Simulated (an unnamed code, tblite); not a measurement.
# Cr(NH)2Cl2 (Cl₂CrH₂N₂): charged states by level of theory

Aim: the energy of removing and adding an electron for Cr(NH)2Cl2 (Cl₂CrH₂N₂), by energy differences, and how well orbital energies stand in for it.

Method: as each input shows; program: unnamed code, Gaussian basis.

The runs, in order: charge +1 doublet, at the geometry of the singlet (PBE0-D4/def2-TZVP, PBE-D4/def2-TZVP, r2SCAN-D4/def2-TZVP); charge -1 doublet, at the geometry of the singlet (PBE0-D4/def2-TZVPD, PBE-D4/def2-TZVPD, r2SCAN-D4/def2-TZVPD); the starting singlet's energies come from earlier runs.

**1. The structure**

The singlet was relaxed beforehand with PBE0-D4/def2-SVP.

7 atoms, charge 0, spin multiplicity 1.

Atoms are counted from 1 here; the program's logs count them from 0.

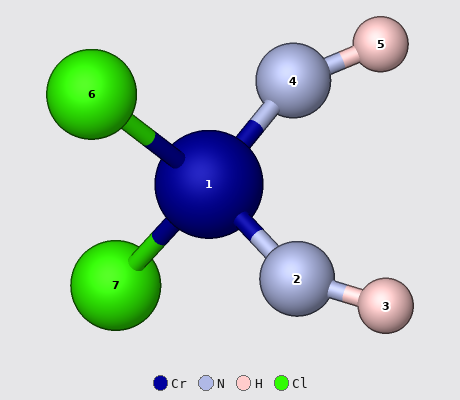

The geometry (chromium blue, nitrogen light blue, hydrogen pink, chlorine green); atoms are numbered from 1 in the order of the file.

Formally the metal is d0. No spin-orbit coupling is included.

**2. Charge +1 doublet at the fixed geometry, first pass, PBE0-D4/def2-SVP**

Contents of in.yaml:

```yaml
crystal:
  periodic: [false, false, false]
  atoms:
    - {symbol: Cr, position_ang: [-0.387786, 0.006316, -0.271916]}
    - {symbol: N, position_ang: [-0.365062, -0.003790, 1.300905]}
    - {symbol: H, position_ang: [0.170063, -0.017327, 2.173088]}
    - {symbol: N, position_ang: [1.098707, -0.008326, -0.786172]}
    - {symbol: H, position_ang: [2.101059, -0.023701, -0.580522]}
    - {symbol: Cl, position_ang: [-1.283458, 1.849814, -0.904914]}
    - {symbol: Cl, position_ang: [-1.333522, -1.802997, -0.930479]}
basis:
  gaussian: {orbitals: def2-SVP}
total_charge: 1
magnetization: {spin_polarized: true, initial_magnetization: 1}
hamiltonian: {xc: pbe0, dispersion: d4}
output: {orbitals: {seedname: orbitals}}
```

Started as:

```bash
$ dft run in.yaml --threads 4 --pin off --events-out ev --progress --plain --max-ram 3916MiB
```

Standard output:

```text
Functional definition: PBE0
  name "PBE0"
  cite "Adamo & Barone, J. Chem. Phys. 110, 6158 (1999) doi:10.1063/1.478522"
  cite "Perdew, Burke & Ernzerhof, Phys. Rev. Lett. 77, 3865 (1996) doi:10.1103/PhysRevLett.77.3865"
  parent pbe
  parameter a = 0.25
  parameter kappa = 0.804
  parameter beta = 0.06672455060314922
  exchange = (1 - a)*pbe_x(kappa = kappa, mu = beta*pi^2/3) + a*exact_x
  correlation = pbe_c(beta = beta)
1065 factors; integrals over basis functions are off by at most 1.1e-3 eV
mean field evaluation 1: about -56407.7651 eV, gradient 8.4e1 eV
mean field evaluation 2: about -56281.5309 eV, gradient 1.6e2 eV
mean field evaluation 4: about -56411.9577 eV, gradient 8.1e1 eV
mean field evaluation 8: about -56436.7355 eV, gradient 1.8e1 eV
mean field evaluation 16: about -56437.9679 eV, gradient 2.9e-1 eV
mean field evaluation 32: about -56438.0080 eV, gradient 1.6e0 eV
mean field evaluation 64: about -56437.7222 eV, gradient 6.1e0 eV
mean field -56438.15109094 eV, -2074.0637974394 hartree, gradient 1.0e-5 eV, S^2 0.985318; 6 other end points of the search recorded, 0 dependent functions left out
reference -56438.15113253 eV, -2074.0637989677 hartree; 37, 36 occupied and 68, 69 virtual orbitals, 1065 factors
Total energy: -56438.35334826 eV, -2074.0712302586 hartree
```

Run time: 13 s. Hardware: 4 threads of Arm Neoverse V1, shared host.

Report: HOMO -13.72 eV, LUMO -12.16 eV (over both spins); ⟨S²⟩ 0.985 (pure: 0.75). Doubts: spin contamination.

**3. Charge +1 doublet at the fixed geometry, PBE0-D4/def2-TZVP**

start.molden holds the orbitals of an earlier run on this state, given as this run's starting guess.

in.yaml, as its differences from that of step 2:

```diff
@@ -11,3 +11,3 @@
 basis:
-  gaussian: {orbitals: def2-SVP}
+  gaussian: {orbitals: def2-TZVP, initial_orbitals: start.molden}
 total_charge: 1
@@ -15,2 +15,3 @@
 hamiltonian: {xc: pbe0, dispersion: d4}
+scf: {omitted_lower_state_checks: [starts]}
 output: {orbitals: {seedname: orbitals}}
```

Launched as before.

Standard output:

```text
Functional definition: PBE0
  name "PBE0"
  cite "Adamo & Barone, J. Chem. Phys. 110, 6158 (1999) doi:10.1063/1.478522"
  cite "Perdew, Burke & Ernzerhof, Phys. Rev. Lett. 77, 3865 (1996) doi:10.1103/PhysRevLett.77.3865"
  parent pbe
  parameter a = 0.25
  parameter kappa = 0.804
  parameter beta = 0.06672455060314922
  exchange = (1 - a)*pbe_x(kappa = kappa, mu = beta*pi^2/3) + a*exact_x
  correlation = pbe_c(beta = beta)
these checks for a lower state are left out or cut short: starts
1423 factors; their error is unknown
mean field evaluation 1: about -56450.3326 eV, gradient 1.2e2 eV
mean field evaluation 2: about -56454.0803 eV, gradient 4.8e0 eV
mean field evaluation 4: about -56454.3973 eV, gradient 2.2e-1 eV
mean field evaluation 8: about -56454.3977 eV, gradient 4.0e-5 eV
mean field -56454.39768333 eV, -2074.6608486972 hartree, gradient 1.2e-5 eV, S^2 0.951463; 0 other end points of the search recorded, 0 dependent functions left out
reference -56454.39771550 eV, -2074.6608498794 hartree; 37, 36 occupied and 156, 157 virtual orbitals, 1423 factors
Total energy: -56454.59993122 eV, -2074.6682811702 hartree
Checks for a lower state left out: starts
```

Run time: 23 s. Hardware: 4 threads of Arm Neoverse V1, shared host; peak memory 1.1 GiB.

Report: HOMO -13.72 eV, LUMO -12.10 eV (over both spins); ⟨S²⟩ 0.951 (pure: 0.75). Doubts: spin contamination.

**4. Charge +1 doublet at the fixed geometry, PBE-D4/def2-TZVP**

in.yaml, as its differences from that of step 3:

```diff
@@ -14,3 +14,3 @@
 magnetization: {spin_polarized: true, initial_magnetization: 1}
-hamiltonian: {xc: pbe0, dispersion: d4}
+hamiltonian: {xc: pbe, dispersion: d4}
 scf: {omitted_lower_state_checks: [starts]}
```

Launched as before.

Standard output:

```text
Functional definition: PBE
  name "PBE"
  cite "Perdew, Burke & Ernzerhof, Phys. Rev. Lett. 77, 3865 (1996) doi:10.1103/PhysRevLett.77.3865"
  parent pbe
  parameter kappa = 0.804
  parameter beta = 0.06672455060314922
  exchange = pbe_x(kappa = kappa, mu = beta*pi^2/3)
  correlation = pbe_c(beta = beta)
these checks for a lower state are left out or cut short: starts
1339 factors; their error is unknown
mean field evaluation 1: about -56454.4247 eV, gradient 1.1e1 eV
mean field evaluation 2: about -56454.7408 eV, gradient 6.6e-1 eV
mean field evaluation 4: about -56454.7498 eV, gradient 2.2e-1 eV
mean field evaluation 8: about -56454.7501 eV, gradient 4.3e-5 eV
mean field -56454.75012788 eV, -2074.6738007956 hartree, gradient 8.1e-6 eV, S^2 0.766918; 0 other end points of the search recorded, 0 dependent functions left out
reference -56454.75017125 eV, -2074.6738023892 hartree; 37, 36 occupied and 156, 157 virtual orbitals, 1339 factors
Total energy: -56454.98818567 eV, -2074.6825492581 hartree
Checks for a lower state left out: starts
```

Wall time 6 s (4 threads of Arm Neoverse V1, shared host).

From the report: HOMO -12.85 eV, LUMO -12.72 eV (over both spins); ⟨S²⟩ 0.767 (pure: 0.75).

**5. Charge +1 doublet at the fixed geometry, r2SCAN-D4/def2-TZVP**

in.yaml, as its differences from that of step 4:

```diff
@@ -14,3 +14,3 @@
 magnetization: {spin_polarized: true, initial_magnetization: 1}
-hamiltonian: {xc: pbe, dispersion: d4}
+hamiltonian: {xc: r2scan, dispersion: d4}
 scf: {omitted_lower_state_checks: [starts]}
```

Launched as before.

Standard output:

```text
Functional definition: r2SCAN
  name "r2SCAN"
  cite "Furness, Kaplan, Ning, Perdew & Sun, J. Phys. Chem. Lett. 11, 8208 (2020) doi:10.1021/acs.jpclett.0c02405"
  cite "Furness, Kaplan, Ning, Perdew & Sun, J. Phys. Chem. Lett. 11, 9248 (2020) doi:10.1021/acs.jpclett.0c03077"
  parent r2scan
  parameter k0 = 0.174
  parameter k1 = 0.065
  parameter a1 = 4.9479
  exchange = r2scan_x(k0 = k0, k1 = k1, a1 = a1)
  correlation = r2scan_c
these checks for a lower state are left out or cut short: starts
1339 factors; their error is unknown
mean field evaluation 1: about -56469.7177 eV, gradient 7.4e0 eV
mean field evaluation 2: about -56469.8277 eV, gradient 2.6e-1 eV
mean field evaluation 4: about -56469.8191 eV, gradient 4.9e-2 eV
mean field evaluation 8: about -56469.8191 eV, gradient 1.5e-5 eV
mean field -56469.81905572 eV, -2075.2275736796 hartree, gradient 1.5e-5 eV, S^2 0.820290; 0 other end points of the search recorded, 0 dependent functions left out
reference -56469.81906861 eV, -2075.2275741534 hartree; 37, 36 occupied and 156, 157 virtual orbitals, 1339 factors
Total energy: -56469.87281160 eV, -2075.2295491719 hartree
Checks for a lower state left out: starts
```

Run time: 32 s. Hardware: 4 threads of Arm Neoverse V1, shared host; peak memory 0.64 GiB.

From the report: HOMO -13.05 eV, LUMO -12.75 eV (over both spins); ⟨S²⟩ 0.820 (pure: 0.75).

**6. Vertical ionisation energy**

Charged state less starting state, singlet to doublet; the starting state's energies are those of its earlier runs.

| level | vertical ionisation energy (eV) | time |
| --- | --- | --- |
| PBE-D4/def2-TZVP | +9.90 | 9.1 s |
| r2SCAN-D4/def2-TZVP | +10.08 | 38 s |
| PBE0-D4/def2-TZVP | +10.28 | 28 s |

Times add the two runs; a level without a time comes out of a correlated run.

Beside −ε(HOMO) of the starting state:

| level | −ε(HOMO) (eV) | by difference (eV) | mismatch (eV) |
| --- | --- | --- | --- |
| PBE-D4/def2-TZVP | 7.05 | 9.90 | -2.85 |
| r2SCAN-D4/def2-TZVP | 7.38 | 10.08 | -2.70 |
| PBE0-D4/def2-TZVP | 8.42 | 10.28 | -1.86 |

**7. Charge -1 doublet at the fixed geometry, first pass, PBE0-D4/def2-SVP**

in.yaml, as its differences from that of step 5:

```diff
@@ -11,7 +11,6 @@
 basis:
-  gaussian: {orbitals: def2-TZVP, initial_orbitals: start.molden}
-total_charge: 1
+  gaussian: {orbitals: def2-SVP}
+total_charge: -1
 magnetization: {spin_polarized: true, initial_magnetization: 1}
-hamiltonian: {xc: r2scan, dispersion: d4}
-scf: {omitted_lower_state_checks: [starts]}
+hamiltonian: {xc: pbe0, dispersion: d4}
 output: {orbitals: {seedname: orbitals}}
```

Same command.

Standard output (excerpt; [...] marks lines left out):

```text
Functional definition: PBE0
  name "PBE0"
  cite "Adamo & Barone, J. Chem. Phys. 110, 6158 (1999) doi:10.1063/1.478522"
  cite "Perdew, Burke & Ernzerhof, Phys. Rev. Lett. 77, 3865 (1996) doi:10.1103/PhysRevLett.77.3865"
  parent pbe
[...]
1065 factors; integrals over basis functions are off by at most 1.1e-3 eV
[...]
mean field -56450.33928056 eV, -2074.5117051463 hartree, gradient 1.3e-5 eV, S^2 0.792680; 4 other end points of the search recorded, 0 dependent functions left out
reference -56450.33934434 eV, -2074.5117074901 hartree; 38, 37 occupied and 67, 68 virtual orbitals, 1065 factors
Total energy: -56450.58231367 eV, -2074.5206364483 hartree
```

Run time: 6.5 s. Hardware: 4 threads of Arm Neoverse V1, shared host.

From the report: HOMO -0.22 eV, LUMO 3.49 eV (over both spins); ⟨S²⟩ 0.793 (pure: 0.75).

**8. Charge -1 doublet at the fixed geometry, PBE0-D4/def2-TZVPD**

in.yaml, as its differences from that of step 7:

```diff
@@ -11,3 +11,3 @@
 basis:
-  gaussian: {orbitals: def2-SVP}
+  gaussian: {orbitals: def2-TZVPD, initial_orbitals: start.molden}
 total_charge: -1
@@ -15,2 +15,3 @@
 hamiltonian: {xc: pbe0, dispersion: d4}
+scf: {omitted_lower_state_checks: [starts]}
 output: {orbitals: {seedname: orbitals}}
```

Launched as before.

Standard output:

```text
Functional definition: PBE0
  name "PBE0"
  cite "Adamo & Barone, J. Chem. Phys. 110, 6158 (1999) doi:10.1063/1.478522"
  cite "Perdew, Burke & Ernzerhof, Phys. Rev. Lett. 77, 3865 (1996) doi:10.1103/PhysRevLett.77.3865"
  parent pbe
  parameter a = 0.25
  parameter kappa = 0.804
  parameter beta = 0.06672455060314922
  exchange = (1 - a)*pbe_x(kappa = kappa, mu = beta*pi^2/3) + a*exact_x
  correlation = pbe_c(beta = beta)
these checks for a lower state are left out or cut short: starts
1572 factors; their error is unknown
mean field evaluation 1: about -56462.2042 eV, gradient 1.3e2 eV
mean field evaluation 2: about -56466.5198 eV, gradient 6.0e0 eV
mean field evaluation 4: about -56466.9963 eV, gradient 5.7e-3 eV
mean field evaluation 8: about -56467.1324 eV, gradient 2.3e-5 eV
mean field -56467.13236793 eV, -2075.1288397245 hartree, gradient 2.3e-5 eV, S^2 0.789854; 0 other end points of the search recorded, 0 dependent functions left out
reference -56467.13242223 eV, -2075.1288417199 hartree; 38, 37 occupied and 194, 195 virtual orbitals, 1572 factors
Total energy: -56467.37539156 eV, -2075.1377706782 hartree
Checks for a lower state left out: starts
```

Run time: 18 s. Hardware: 4 threads of Arm Neoverse V1, shared host; peak memory 1 GiB.

Report: HOMO -0.91 eV, LUMO 2.66 eV (over both spins); ⟨S²⟩ 0.790 (pure: 0.75).

**9. Charge -1 doublet at the fixed geometry, PBE-D4/def2-TZVPD**

in.yaml, as its differences from that of step 8:

```diff
@@ -14,3 +14,3 @@
 magnetization: {spin_polarized: true, initial_magnetization: 1}
-hamiltonian: {xc: pbe0, dispersion: d4}
+hamiltonian: {xc: pbe, dispersion: d4}
 scf: {omitted_lower_state_checks: [starts]}
```

Launched as before.

Standard output:

```text
Functional definition: PBE
  name "PBE"
  cite "Perdew, Burke & Ernzerhof, Phys. Rev. Lett. 77, 3865 (1996) doi:10.1103/PhysRevLett.77.3865"
  parent pbe
  parameter kappa = 0.804
  parameter beta = 0.06672455060314922
  exchange = pbe_x(kappa = kappa, mu = beta*pi^2/3)
  correlation = pbe_c(beta = beta)
these checks for a lower state are left out or cut short: starts
1462 factors; their error is unknown
mean field evaluation 1: about -56466.1885 eV, gradient 1.1e1 eV
mean field evaluation 2: about -56466.4188 eV, gradient 3.8e-1 eV
mean field evaluation 4: about -56466.4050 eV, gradient 1.6e-1 eV
mean field evaluation 8: about -56466.4051 eV, gradient 1.6e-5 eV
mean field -56466.40510628 eV, -2075.1021133519 hartree, gradient 1.6e-5 eV, S^2 0.758605; 0 other end points of the search recorded, 0 dependent functions left out
reference -56466.40517904 eV, -2075.1021160257 hartree; 38, 37 occupied and 194, 195 virtual orbitals, 1462 factors
Total energy: -56466.69096072 eV, -2075.1126183085 hartree
Checks for a lower state left out: starts
```

It took 8 s on 4 threads of Arm Neoverse V1, shared host.

Report: HOMO 1.11 eV, LUMO 1.84 eV (over both spins); ⟨S²⟩ 0.759 (pure: 0.75). Doubts: highest occupied level lies above zero.

**10. Charge -1 doublet at the fixed geometry, r2SCAN-D4/def2-TZVPD**

in.yaml, as its differences from that of step 9:

```diff
@@ -14,3 +14,3 @@
 magnetization: {spin_polarized: true, initial_magnetization: 1}
-hamiltonian: {xc: pbe, dispersion: d4}
+hamiltonian: {xc: r2scan, dispersion: d4}
 scf: {omitted_lower_state_checks: [starts]}
```

Same command.

Standard output:

```text
Functional definition: r2SCAN
  name "r2SCAN"
  cite "Furness, Kaplan, Ning, Perdew & Sun, J. Phys. Chem. Lett. 11, 8208 (2020) doi:10.1021/acs.jpclett.0c02405"
  cite "Furness, Kaplan, Ning, Perdew & Sun, J. Phys. Chem. Lett. 11, 9248 (2020) doi:10.1021/acs.jpclett.0c03077"
  parent r2scan
  parameter k0 = 0.174
  parameter k1 = 0.065
  parameter a1 = 4.9479
  exchange = r2scan_x(k0 = k0, k1 = k1, a1 = a1)
  correlation = r2scan_c
these checks for a lower state are left out or cut short: starts
1462 factors; their error is unknown
mean field evaluation 1: about -56481.8455 eV, gradient 7.3e0 eV
mean field evaluation 2: about -56481.9290 eV, gradient 1.5e-1 eV
mean field evaluation 4: about -56481.9133 eV, gradient 5.9e-3 eV
mean field evaluation 8: about -56481.9133 eV, gradient 7.3e-5 eV
mean field -56481.91325005 eV, -2075.6720271236 hartree, gradient 3.9e-5 eV, S^2 0.772554; 0 other end points of the search recorded, 0 dependent functions left out
reference -56481.91329400 eV, -2075.6720287386 hartree; 38, 37 occupied and 194, 195 virtual orbitals, 1462 factors
Total energy: -56481.97871177 eV, -2075.6744327975 hartree
Checks for a lower state left out: starts
```

Wall time 18 s (4 threads of Arm Neoverse V1, shared host).

HOMO 0.67 eV, LUMO 1.92 eV (over both spins); ⟨S²⟩ 0.773 (pure: 0.75). Doubts: highest occupied level lies above zero.

**11. Vertical electron affinity**

Starting state less charged state (positive: the electron is bound), singlet to doublet; the starting state's energies are those of its earlier runs.

| level | vertical electron affinity (eV) | time |
| --- | --- | --- |
| PBE-D4/def2-TZVPD | +1.71 | 11 s |
| r2SCAN-D4/def2-TZVPD | +1.96 | 26 s |
| PBE0-D4/def2-TZVPD | +2.42 | 24 s |

Times add the two runs; a level without a time comes out of a correlated run.

Beside −ε(LUMO) of the starting state:

| level | −ε(LUMO) (eV) | by difference (eV) | mismatch (eV) |
| --- | --- | --- | --- |
| PBE-D4/def2-TZVPD | 4.49 | 1.71 | +2.78 |
| r2SCAN-D4/def2-TZVPD | 4.53 | 1.96 | +2.57 |
| PBE0-D4/def2-TZVPD | 3.70 | 2.42 | +1.28 |

**12. Results**

| quantity | value |
| --- | --- |
| vertical ionisation energy, functionals in def2-TZVP | 9.90 (PBE-D4) to 10.28 eV (PBE0-D4) |
| vertical electron affinity, functionals in def2-TZVPD | 1.71 (PBE-D4) to 2.42 eV (PBE0-D4) |

The vertical ionisation energy spans 9.90 to 10.28 eV over the functionals. −ε(HOMO) misses the level's own difference by -1.86 eV at best (PBE0-D4) and -2.85 eV at worst (PBE-D4). The vertical electron affinity spans 1.71 to 2.42 eV over the functionals. The anion's highest level lies above zero where self-interaction lifts it, so diffuse functions weigh on these values. −ε(LUMO) misses the level's own difference by +1.28 eV at best (PBE0-D4) and +2.78 eV at worst (PBE-D4). The charged states' spins were chosen beforehand and needn't be their lowest.

The anion's highest level is positive in at least one run, so there the basis alone may hold the extra electron.
